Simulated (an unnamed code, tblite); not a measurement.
**The cluster Zn₈H₂₆S₈: spin states and exact exchange**

Aim: set other spin states of the cluster Zn₈H₂₆S₈ against its singlet, on many levels of theory.

Program: unnamed code, Gaussian basis. Level of theory: as each input shows. These are calculated values, not measurements.

Plan: triplet, at the geometry of the singlet (GFN1-xTB, GFN2-xTB, PBE0-D4/def2-SVP, PBE-D4/def2-SVP); the singlet's energies come from earlier runs.

### 1 The structure

The geometry is that of the singlet, from an earlier relaxation (PBE-D4/def2-SVP, loosely relaxed).

42 atoms, charge 0, spin multiplicity 1.

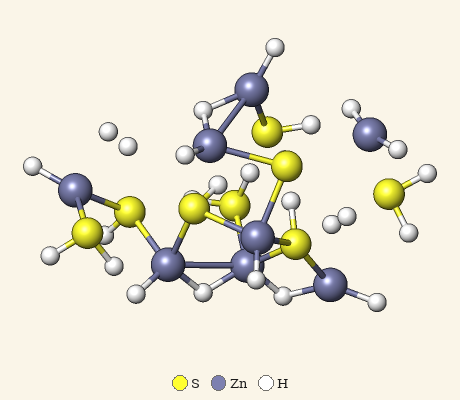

The geometry (sulfur yellow, zinc blue, hydrogen white).

### 2 Triplet at the fixed geometry, GFN1-xTB

Tight binding, by tblite at 300 K electronic temperature and without a spin-polarisation term:

```python
tblite.interface.Calculator('GFN1-xTB', numbers, positions, charge=0, uhf=2).singlepoint()
```

Energy -1359.2659 eV.

### 3 Triplet at the fixed geometry, GFN2-xTB

Tight binding, by tblite at 300 K electronic temperature and without a spin-polarisation term:

```python
tblite.interface.Calculator('GFN2-xTB', numbers, positions, charge=0, uhf=2).singlepoint()
```

Energy -1187.2951 eV.

### 4 Triplet at the fixed geometry, PBE0-D4/def2-SVP

in.yaml reads:

```yaml
crystal:
  periodic: [false, false, false]
  atoms:
    - {symbol: S, position_ang: [-2.444938, -2.911535, -0.668990]}
    - {symbol: Zn, position_ang: [-4.600367, -2.241921, 0.145395]}
    - {symbol: S, position_ang: [-4.259552, -1.602828, 2.467575]}
    - {symbol: S, position_ang: [0.772959, -2.344808, -2.216188]}
    - {symbol: Zn, position_ang: [-1.092132, -2.548267, 1.298197]}
    - {symbol: S, position_ang: [-1.391876, -0.174045, 1.067813]}
    - {symbol: Zn, position_ang: [-2.151549, 2.441731, 0.993742]}
    - {symbol: S, position_ang: [0.206298, 1.097252, -2.131420]}
    - {symbol: Zn, position_ang: [1.451775, -2.347003, 0.117976]}
    - {symbol: S, position_ang: [2.107076, -0.147579, 0.767891]}
    - {symbol: Zn, position_ang: [0.401186, 0.936685, 2.388901]}
    - {symbol: S, position_ang: [0.285280, 2.948251, 1.042143]}
    - {symbol: Zn, position_ang: [-1.220564, 2.975255, -1.568203]}
    - {symbol: Zn, position_ang: [4.011139, -1.638247, 0.219929]}
    - {symbol: S, position_ang: [4.169876, 1.948195, -0.742636]}
    - {symbol: Zn, position_ang: [2.387800, 4.253561, -0.377081]}
    - {symbol: H, position_ang: [-2.658931, -4.257978, -0.707627]}
    - {symbol: H, position_ang: [-0.568769, -2.563136, -1.938572]}
    - {symbol: H, position_ang: [-4.556717, -0.188245, -0.677850]}
    - {symbol: H, position_ang: [-5.984142, -2.580552, -0.486634]}
    - {symbol: H, position_ang: [-4.988010, -2.649043, 2.957622]}
    - {symbol: H, position_ang: [-2.951270, -2.342486, 2.582408]}
    - {symbol: H, position_ang: [3.699983, -1.403637, -2.132222]}
    - {symbol: H, position_ang: [0.592144, -0.936420, -2.331320]}
    - {symbol: H, position_ang: [-1.857603, -2.972896, 2.670440]}
    - {symbol: H, position_ang: [-0.789032, 0.037774, -0.146097]}
    - {symbol: H, position_ang: [-3.059449, 2.772358, 2.215939]}
    - {symbol: H, position_ang: [1.304817, 1.909067, -2.334546]}
    - {symbol: H, position_ang: [-3.874919, -0.100215, -0.310403]}
    - {symbol: H, position_ang: [3.036805, -3.037567, 0.004484]}
    - {symbol: H, position_ang: [0.453188, -3.235109, 1.093036]}
    - {symbol: H, position_ang: [1.569393, 0.356910, -0.419294]}
    - {symbol: H, position_ang: [0.652560, 0.643220, 3.897503]}
    - {symbol: H, position_ang: [0.493215, 2.159786, -0.077865]}
    - {symbol: H, position_ang: [-2.437988, 2.203090, -0.654257]}
    - {symbol: H, position_ang: [-1.174246, 4.377522, -2.237783]}
    - {symbol: H, position_ang: [3.886271, -0.673972, -1.936661]}
    - {symbol: H, position_ang: [5.511057, -1.335682, 0.458087]}
    - {symbol: H, position_ang: [5.034936, 2.751808, -1.429991]}
    - {symbol: H, position_ang: [5.126500, 1.588535, 0.164350]}
    - {symbol: H, position_ang: [3.034432, 5.138466, 0.742088]}
    - {symbol: H, position_ang: [1.873335, 3.693709, -1.769866]}
basis:
  gaussian: {orbitals: def2-SVP, fitting: {mean_field: def2-universal-jkfit}}
magnetization: {spin_polarized: true, initial_magnetization: 2}
hamiltonian: {xc: pbe0, dispersion: d4}
scf: {omitted_lower_state_checks: [starts]}
output: {orbitals: {seedname: orbitals}}
```

Started as:

```console
> dft run in.yaml --threads 2 --pin off --events-out ev --progress --plain --max-ram 32768MiB --backend cuda --devices 0, --max-vram 18GiB
```

Log:

```text
Functional definition: PBE0
  name "PBE0"
  cite "Adamo & Barone, J. Chem. Phys. 110, 6158 (1999) doi:10.1063/1.478522"
  cite "Perdew, Burke & Ernzerhof, Phys. Rev. Lett. 77, 3865 (1996) doi:10.1103/PhysRevLett.77.3865"
  parent pbe
  parameter a = 0.25
  parameter kappa = 0.804
  parameter beta = 0.06672455060314922
  exchange = (1 - a)*pbe_x(kappa = kappa, mu = beta*pi^2/3) + a*exact_x
  correlation = pbe_c(beta = beta)
these checks for a lower state are left out or cut short: starts
3604 factors; integrals over basis functions are off by at most 3.3e-1 eV
mean field evaluation 1: about -474286.3076 eV, gradient 5.5e1 eV
mean field evaluation 2: about -474279.0346 eV, gradient 7.5e1 eV
mean field evaluation 4: about -474293.7733 eV, gradient 1.2e1 eV
mean field evaluation 8: about -474295.2692 eV, gradient 9.5e-1 eV
mean field evaluation 16: about -474295.3190 eV, gradient 2.4e-1 eV
mean field evaluation 32: about -474295.3318 eV, gradient 2.0e-5 eV
mean field -474295.33184909 eV, -17430.0319565314 hartree, gradient 7.5e-6 eV, S^2 2.007635; 0 other end points of the search recorded, 0 dependent functions left out
reference -474295.33194044 eV, -17430.0319598885 hartree; 198, 196 occupied and 324, 326 virtual orbitals, 3604 factors
Total energy: -474297.52601516 eV, -17430.1125906471 hartree
Checks for a lower state left out: starts
```

It took 23 s on 1 × H100 (card shared with other runs) with 2 threads of AMD EPYC 7R13, shared host; peak host memory 1.3 GiB.

HOMO -1.88 eV, LUMO -6.33 eV (over both spins; with the spin held, an empty level of the minority spin lies below the top filled one); ⟨S²⟩ 2.008 (pure: 2.00).

### 5 Triplet at the fixed geometry, PBE-D4/def2-SVP

start.molden holds the orbitals of an earlier run on this state, given as this run's starting guess.

in.yaml: that of step 4 with these lines changed.

```diff
@@ -46,5 +46,5 @@
 basis:
-  gaussian: {orbitals: def2-SVP, fitting: {mean_field: def2-universal-jkfit}}
+  gaussian: {orbitals: def2-SVP, fitting: {mean_field: def2-universal-jkfit}, initial_orbitals: start.molden}
 magnetization: {spin_polarized: true, initial_magnetization: 2}
-hamiltonian: {xc: pbe0, dispersion: d4}
+hamiltonian: {xc: pbe, dispersion: d4}
 scf: {omitted_lower_state_checks: [starts]}
```

Launched as before.

Log:

```text
Functional definition: PBE
  name "PBE"
  cite "Perdew, Burke & Ernzerhof, Phys. Rev. Lett. 77, 3865 (1996) doi:10.1103/PhysRevLett.77.3865"
  parent pbe
  parameter kappa = 0.804
  parameter beta = 0.06672455060314922
  exchange = pbe_x(kappa = kappa, mu = beta*pi^2/3)
  correlation = pbe_c(beta = beta)
these checks for a lower state are left out or cut short: starts
3604 factors; integrals over basis functions are off by at most 3.3e-1 eV
mean field evaluation 1: about -474281.2754 eV, gradient 1.2e1 eV
mean field evaluation 2: about -474281.8733 eV, gradient 7.4e-1 eV
mean field evaluation 4: about -474281.9486 eV, gradient 1.2e-1 eV
mean field evaluation 8: about -474281.9436 eV, gradient 7.4e-2 eV
mean field evaluation 16: about -474281.9440 eV, gradient 1.3e-5 eV
mean field -474281.94398485 eV, -17429.5399615951 hartree, gradient 2.0e-6 eV, S^2 2.001771; 0 other end points of the search recorded, 0 dependent functions left out
reference -474281.94410498 eV, -17429.5399660100 hartree; 198, 196 occupied and 324, 326 virtual orbitals, 3604 factors
Total energy: -474284.37765913 eV, -17429.6293974754 hartree
Checks for a lower state left out: starts
```

It took 14 s on 1 × H100 (card shared with other runs) with 2 threads of AMD EPYC 7R13, shared host; peak host memory 1.2 GiB.

From the report: HOMO -1.71 eV, LUMO -6.23 eV (over both spins; with the spin held, an empty level of the minority spin lies below the top filled one); ⟨S²⟩ 2.002 (pure: 2.00).

### 6 Triplet less singlet, vertical

The singlet's energies are those of its earlier runs, whose logs aren't repeated here.

```csv
level,"triplet less singlet, vertical (eV)",time
GFN1-xTB,+4.968,-
GFN2-xTB,+4.401,-
PBE-D4/def2-SVP,+4.413,21 s
PBE0-D4/def2-SVP,+5.378,29 s
```

Times add the two runs. Tight binding without a spin term can't rank spin states.

### 7 Summary of results

```
                                               quantity                                   value
triplet less singlet, vertical, functionals in def2-SVP  +4.413 (PBE-D4) to +5.378 eV (PBE0-D4)
```

What this shows: All functionals put the triplet above the singlet, over a spread of 0.965 eV. The checks for a lower triplet were left out, so another state of that spin may lie lower. These are electronic energies, without zero-point motion, entropy or surroundings.
